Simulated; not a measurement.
# C2H5BClF: a few dozen steps of dynamics

Aim: follow C2H5BClF for 50 steps at constant energy (1000 K) and see how far bonds stretch and how energy moves between motion and potential.

The runs use an electronic-structure code, Gaussian basis; BLYP/def2-SVP.

### Step 1. Structure used throughout

An earlier PBE0-D4 in a triple-zeta def2 set relaxation fixed the geometry.

SMILES `CCB(F)Cl`, 10 atoms, charge 0, spin multiplicity 1.

Atoms are counted from 1 here; the program's logs count them from 0.

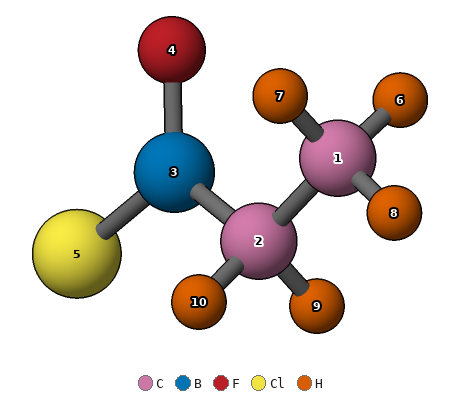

The structure; carbon pink, boron blue, fluorine red, chlorine yellow, hydrogen orange; atoms are numbered from 1 in the order of the file.

### Step 2. Dynamics

Input file in.yaml:

```yaml
crystal:
  periodic: [false, false, false]
  atoms:
    - {symbol: C, position_ang: [-0.833784, 0.266560, 0.896720]}
    - {symbol: C, position_ang: [0.326796, 0.449410, -0.073263]}
    - {symbol: B, position_ang: [0.658749, -0.783976, -0.963098]}
    - {symbol: F, position_ang: [-0.024531, -1.909690, -0.881368]}
    - {symbol: Cl, position_ang: [1.971436, -0.748938, -2.136817]}
    - {symbol: H, position_ang: [-1.760211, 0.030869, 0.368869]}
    - {symbol: H, position_ang: [-0.643816, -0.551399, 1.594797]}
    - {symbol: H, position_ang: [-1.006583, 1.170809, 1.483595]}
    - {symbol: H, position_ang: [0.149014, 1.298898, -0.745260]}
    - {symbol: H, position_ang: [1.245931, 0.726257, 0.458926]}
basis:
  gaussian: {orbitals: def2-SVP}
hamiltonian: {xc: {name: BLYP}}
md: {timestep: 1 fs, n_steps: 50, ensemble: nve, temperature: 1000, initial_velocities: maxwell_boltzmann, seed: 959}
```

Started as:

```sh
> dft run in.yaml --threads 4 --pin off --events-out ev --progress --plain --max-ram 10444MiB
```

What it wrote (excerpt; [...] marks lines left out):

```text
Functional definition: BLYP
  name "BLYP"
  cite "Becke, Phys. Rev. A 38, 3098 (1988) doi:10.1103/PhysRevA.38.3098"
  cite "Lee, Yang & Parr, Phys. Rev. B 37, 785 (1988) doi:10.1103/PhysRevB.37.785"
[...]
1103 factors; their error is unknown
[...]
mean field -18064.19532456 eV, -663.8469338261 hartree, gradient 3.4e-5 eV, S^2 0.000000; 0 other end points of the search recorded, 0 dependent functions left out
[...]
reference -18064.19562193 eV, -663.8469447542 hartree; 24, 24 occupied and 75, 75 virtual orbitals, 1103 factors
md step     0: t =     0.00 fs  T =  1000.0 K  F+E_penalty+E_count = -18064.19532456 eV  E_kin = 1.034080 eV  conserved = -18063.16124457 eV  (27 SCF iters)
[...]
md step    12: t =    12.00 fs  T =   567.9 K  F+E_penalty+E_count = -18063.74304006 eV  E_kin = 0.587281 eV  conserved = -18063.15575861 eV  (30 SCF iters)
[...]
md step    24: t =    24.00 fs  T =   248.3 K  F+E_penalty+E_count = -18063.40234750 eV  E_kin = 0.256720 eV  conserved = -18063.14562701 eV  (30 SCF iters)
[...]
md step    36: t =    36.00 fs  T =   544.1 K  F+E_penalty+E_count = -18063.70957425 eV  E_kin = 0.562665 eV  conserved = -18063.14690893 eV  (30 SCF iters)
[...]
md step    48: t =    48.00 fs  T =   686.9 K  F+E_penalty+E_count = -18063.86778916 eV  E_kin = 0.710332 eV  conserved = -18063.15745754 eV  (30 SCF iters)
[...]
md step    49: t =    49.00 fs  T =   778.8 K  F+E_penalty+E_count = -18063.96806370 eV  E_kin = 0.805388 eV  conserved = -18063.16267610 eV  (30 SCF iters)
[...]
md step    50: t =    50.00 fs  T =   747.8 K  F+E_penalty+E_count = -18063.93057668 eV  E_kin = 0.773274 eV  conserved = -18063.15730260 eV  (29 SCF iters)
Total energy: -18063.93087002 eV, -663.8372153010 hartree
Atom 0 at    -0.793733     0.435905     1.096083 Å, force     0.197686    -0.620598     0.732092 eV/Å
Atom 1 at     0.167629     0.411768    -0.105878 Å, force     0.710129     0.381477    -0.933140 eV/Å
Atom 2 at     0.666647    -0.867145    -0.913905 Å, force    -0.357828    -0.105372    -0.688632 eV/Å
Atom 3 at    -0.051390    -2.003560    -1.047335 Å, force     0.340080     0.526453     0.491470 eV/Å
Atom 4 at     2.034150    -0.737920    -2.123142 Å, force    -0.365787     0.006948     0.679481 eV/Å
Atom 5 at    -1.862723     0.278989     0.830891 Å, force     0.173624    -0.122873    -0.108970 eV/Å
Atom 6 at    -0.512116    -0.400086     1.845270 Å, force    -0.338265     1.228949    -0.582375 eV/Å
Atom 7 at    -0.731668     1.466533     1.552349 Å, force    -0.071228    -0.777690     0.127647 eV/Å
Atom 8 at    -0.292099     0.908413    -1.014410 Å, force    -0.154348     0.037840     0.313937 eV/Å
Atom 9 at     1.018238     1.125903     0.079500 Å, force    -0.134063    -0.555134    -0.031510 eV/Å
Dipole moment:    -0.135135     0.268344     0.221375 e Å
```

Wall time 35 s (4 threads of Arm Neoverse V2, shared host).

### Step 3. The trajectory

Every 4 steps, with energies from the start:

```tsv
time (fs)	T (K)	potential (meV)	conserved (meV)	C1–H7 (Å)
0.0	1000	0.0	0.00	1.092
4.0	796	212.5	1.89	1.081
8.0	488	542.6	12.88	1.218
12.0	568	452.3	5.49	1.052
16.0	647	366.9	1.66	1.122
20.0	424	606.4	10.63	1.206
24.0	248	793.0	15.62	1.022
28.0	335	695.2	7.96	1.167
32.0	511	512.8	7.17	1.174
36.0	544	485.8	14.34	1.023
40.0	427	604.4	12.10	1.204
44.0	556	461.8	2.87	1.130
48.0	687	327.5	3.79	1.047
```

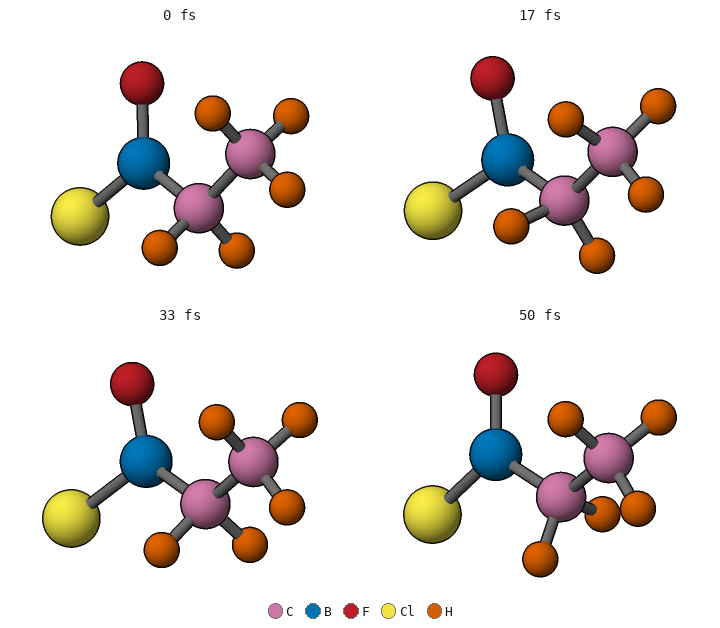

Four frames; sticks are those of the first frame.

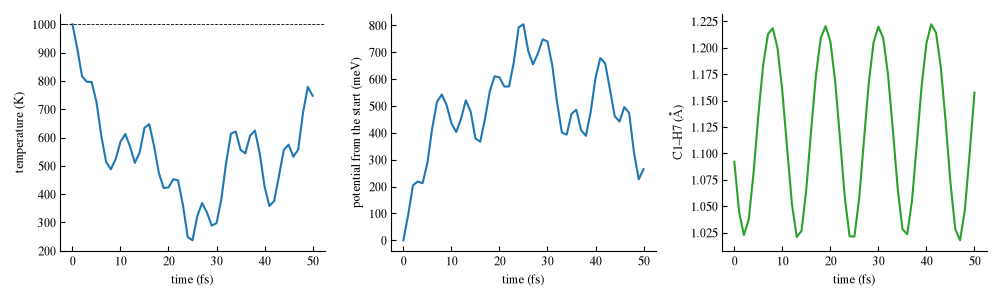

Temperature (the set value dashed), potential energy and the bond that swings most.

Positions (Å) and forces (eV/Å) at 50.0 fs:

```xyz
10

C    -0.794    0.436    1.096    0.198   -0.621    0.732
C     0.168    0.412   -0.106    0.710    0.381   -0.933
B     0.667   -0.867   -0.914   -0.358   -0.105   -0.689
F    -0.051   -2.004   -1.047    0.340    0.526    0.491
Cl    2.034   -0.738   -2.123   -0.366    0.007    0.679
H    -1.863    0.279    0.831    0.174   -0.123   -0.109
H    -0.512   -0.400    1.845   -0.338    1.229   -0.582
H    -0.732    1.467    1.552   -0.071   -0.778    0.128
H    -0.292    0.908   -1.014   -0.154    0.038    0.314
H     1.018    1.126    0.080   -0.134   -0.555   -0.032
```

### Step 4. What came out

```
                              quantity                          value
                                length             50 steps of 1.0 fs
     temperature, first and last frame                    1000, 748 K
              temperature, second half  mean 497 K, from 237 to 779 K
                swing of the potential                        804 meV
largest change of the conserved energy                      16.37 meV
                        range of C1–H7               1.018 to 1.222 Å
```

In words: The temperature starts at 1000 K and ranges from 237 to 1000 K; in so small a system it swings widely. The conserved energy moves by 16.37 meV, 2.0 % of the potential's swing, so the step is short enough for this stretch. C1–H7 swings most, by 0.20 Å; no bond breaks. A run of 50 fs gives no averages.
